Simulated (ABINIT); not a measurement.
# BeTe (F-43m): a self-consistent loop beyond G0W0, cycle by cycle, part 2 of 2

Aim: iterate the self-energy on BeTe (F-43m) and follow the gap from cycle to cycle.

ABINIT 10.8.3; PBE and many-body steps on it, plane waves. Known limits of the many-body steps: not at the basis limit; exchange with frozen shells missing; no spin-orbit coupling; coarse k mesh.

So far. Step 11 (evGW, cycle 1): Against G0W0 in ABINIT (4×4×4 mesh, 128 bands, screening to 163.3 eV, Godby-Needs plasmon pole), the gap moves by +0.400 eV. Step 14 (evGW, cycle 2): Against the cycle before, the gap moves by +0.024 eV.

## (15) Screening, 4×4×4 mesh, 128 bands, screening to 163.3 eV

This step: RPA screening on PBE, plane waves, norm-conserving pseudopotentials.

Contents of run.abi:

```
acell 3*1.0 Angstrom
rprim 
  -0.000000000000 2.831458787600 2.831458787600
  2.831458787600 0.000000000000 2.831458787600
  2.831458787600 2.831458787600 0.000000000000
ntypat 2
znucl 4 52
natom 2
typat 1 2
xred 
  0.000000000000 0.000000000000 0.000000000000
  0.750000000000 0.750000000000 0.750000000000
pp_dirpath "pseudos"
pseudos "Be.upf, Te.upf"
ecut 38
ngkpt 4 4 4
nshiftk 1
shiftk 0 0 0
kptopt 1
chksymbreak 0
istwfk *1
occopt 1
irdwfk 1
optdriver 3
nband 128
ecuteps 6
inclvkb 2
awtr 1
symchi 1
gwcalctyp 10
mbpt_sciss 1.894 eV
nqptdm 1
qptdm 
  0 0 0
indata_prefix "in"
outdata_prefix "out"
tmpdata_prefix "tmp"
```

On the command line:

```
$ OMP_NUM_THREADS=1 mpirun -n 8 abinit run.abi > log
```

The job ended after 3.2 s (8 MPI ranks of Arm Neoverse V2, shared host; peak memory 1.4 GiB; 25 s of CPU time).

Numbers from this step:

| Item | Value |
| --- | --- |
| ε∞ with local fields, on this mesh, along the program's q direction | 6.882 |
| the same without local fields | 7.677 |
| plasma frequency | 24.65 eV |
| plane waves in the screening matrix | 181 |

This screening uses the functional's bands under a rigid shift, the mean opening of the cycle before.

## (16) Screening, 4×4×4 mesh, 128 bands, screening to 163.3 eV

This step: RPA screening on PBE from quasiparticle energies, plane waves, norm-conserving pseudopotentials.

Changes to run.abi since step 15:

```diff
@@ -29,7 +29,13 @@
 symchi 1
+irdqps 1
 gwcalctyp 10
-mbpt_sciss 1.894 eV
-nqptdm 1
+nqptdm 7
 qptdm 
-  0 0 0
+  0.2500000000 0.0000000000 0.0000000000
+  0.5000000000 0.0000000000 0.0000000000
+  0.2500000000 0.2500000000 0.0000000000
+  0.5000000000 0.2500000000 0.0000000000
+  -0.2500000000 0.2500000000 0.0000000000
+  0.5000000000 0.5000000000 0.0000000000
+  -0.2500000000 0.5000000000 0.2500000000
 indata_prefix "in"
```

Contents of mrgscr.stdin:

```
2
merged
q0_SCR
out_SCR
1
```

On the command line:

```
$ OMP_NUM_THREADS=1 mpirun -n 8 abinit run.abi > log; mrgscr < mrgscr.stdin
```

It took 11 s on 8 MPI ranks; peak memory 1.3 GiB; 89 s of CPU time.

This step gave:

- plasma frequency: 24.65 eV
- plane waves in the screening matrix: 181

This screening reads the quasiparticle levels of the cycle before.

## (17) evGW, cycle 3

This step: evGW on PBE, plane waves, norm-conserving pseudopotentials.

Changes to run.abi since step 16:

```diff
@@ -23,12 +23,10 @@
 irdwfk 1
-optdriver 3
+optdriver 4
 nband 128
-ecuteps 6
-inclvkb 2
-awtr 1
-symchi 1
-irdqps 1
 gwcalctyp 10
-nqptdm 7
-qptdm 
+ecutsigx 38
+symsigma 1
+nkptgw 8
+kptgw 
+  0.0000000000 0.0000000000 0.0000000000
   0.2500000000 0.0000000000 0.0000000000
@@ -40,2 +38,15 @@
   -0.2500000000 0.5000000000 0.2500000000
+bdgw 
+  1 14
+  1 14
+  1 14
+  1 14
+  1 14
+  1 14
+  1 14
+  1 14
+ecuteps 6
+irdscr 1
+ppmodel 1
+irdqps 1
 indata_prefix "in"
```

On the command line:

```
$ OMP_NUM_THREADS=1 mpirun -n 8 abinit run.abi > log
```

Elapsed: 58 s, on 8 MPI ranks; peak memory 2.5 GiB; 7.7 min of CPU time.

Numbers from this step:

- quasiparticle gap on the mesh: 3.787 eV
- gap of the density functional on the mesh: 2.028 eV
- k of the valence top: 0, 0, 0
- k of the conduction bottom: 0.5, 0.5, 0
- least direct quasiparticle gap on the computed points: 5.596 eV

Against the cycle before, the gap moves by +0.001 eV.

## (18) Side by side

Times are wall times on 8 MPI ranks of Arm Neoverse V2, shared host, good to a factor of about two. A run's time includes the screening step that it read.

| run | mesh | bands | screening cutoff (eV) | DFT gap (eV) | gap on the mesh (eV) | direct (eV) | ε∞ used | time |
| --- | --- | --- | --- | --- | --- | --- | --- | --- |
| G0W0 | 4×4×4 | 128 | 163.3 | 2.028 | 3.362 | 5.269 | 8.98 | 17 s |
| evGW0, cycle 1 | 4×4×4 | 128 | 163.3 | 2.028 | 3.691 | 5.498 | 8.98 | 70 s |
| evGW0, cycle 2 | 4×4×4 | 128 | 163.3 | 2.028 | 3.524 | 5.317 | 8.98 | 71 s |
| evGW0, cycle 3 | 4×4×4 | 128 | 163.3 | 2.028 | 3.541 | 5.336 | 8.98 | 70 s |
| evGW0, cycle 4 | 4×4×4 | 128 | 163.3 | 2.028 | 3.538 | 5.333 | 8.98 | 70 s |
| evGW, cycle 1 | 4×4×4 | 128 | 163.3 | 2.028 | 3.762 | 5.573 | 7.12 | 73 s |
| evGW, cycle 2 | 4×4×4 | 128 | 163.3 | 2.028 | 3.786 | 5.594 | 6.90 | 71 s |
| evGW, cycle 3 | 4×4×4 | 128 | 163.3 | 2.028 | 3.787 | 5.596 | 6.88 | 72 s |

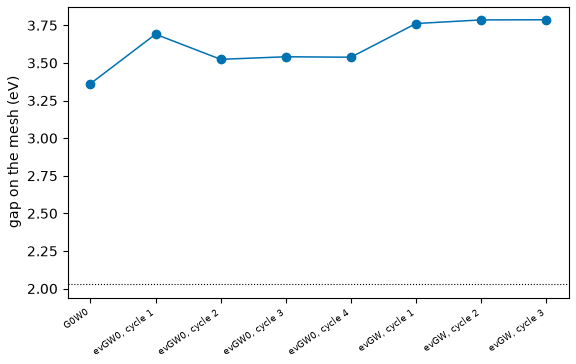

The gap through the cycles; the dotted line is the starting gap.

## (19) Results

```json
{"G0W0": "3.362 eV", "evGW0, cycle 1": "3.691 eV", "evGW0, cycle 2": "3.524 eV", "evGW0, cycle 3": "3.541 eV", "evGW0, cycle 4": "3.538 eV", "evGW, cycle 1": "3.762 eV", "evGW, cycle 2": "3.786 eV", "evGW, cycle 3": "3.787 eV", "known limits": "not at the basis limit; exchange with frozen shells missing; no spin-orbit coupling; coarse k mesh"}
```

Only the bands that the input lists are updated; the others, empty or deep, keep the functional's energies or take a rigid shift. The evGW loop starts from the last levels of evGW0, so its cycles and time come on top of those. evGW0 ends at 3.54 eV, +0.18 eV from G0W0, after 4 cycles that took 3.8 min beside the first screening; the last moved the gap by 0.003 eV. evGW ends at 3.79 eV, +0.42 eV from G0W0, after 3 cycles that took 3.6 min beside the first screening; the last moved the gap by 0.001 eV. The first cycle of evGW0 takes the full correction, without the factor Z, so it overshoots the one-shot value. Against experiment, by evGW, cycle 3: the gap of 3.79 eV lies +0.99 eV from the measured 2.8 eV (indirect, quoted 1997); the gap of 3.79 eV lies +1.09 eV from the measured 2.7 eV (indirect, quoted 1997). These are gaps on the mesh, at modest bands and cutoff. The calculation has static nuclei and no excitons; a measured gap holds zero-point and thermal motion, which mostly lowers it. Bands and cutoff are finite, so the gap is not at the basis limit. The miss can reach some tenths of an eV and take either sign; the mesh is an error of its own. The 4×4×4 mesh is coarse for this cell, which bears on the long-range parts of exchange and screening. The norm-conserving file of at least one element keeps a d shell over frozen s and p shells of the same row. Exchange with those shells is missing from the self-energy, an error of 0.3 to 0.9 eV in cases checked, whose sign depends on which edge lies on those atoms. In the updated screening the q = 0 part is built from Kohn-Sham bands under a rigid shift, the other q from the quasiparticle levels. The many-body steps are scalar-relativistic: spin-orbit coupling is not in them.

[Paths, hosts, dates, memory and timing lines, banners, echoed tables and standing remarks are left out of the program output.]

[Logs are printed without paths, hosts, clocks, repeated set-up lines and the standing remarks that a program may print on its own settings, such as how far it seeks lower states.]

[Runs of the session that timed out or met a known fault of the program may be left out.]

[Hosts, paths, dates, database ids (printed as entryN), source tags and the programs' standing remarks are cut or masked in the printed files.]

[G0W0 gaps are taken among the corrected bands and points alone; a level outside them can change the order at an edge.]

[Where the unnamed code stands beside ABINIT at settings called matched, ABINIT's density can come from a denser mesh and the files from another edition; pairs whose starting gaps differed by over 0.03 eV were left out, so agreement reads better than it is.]
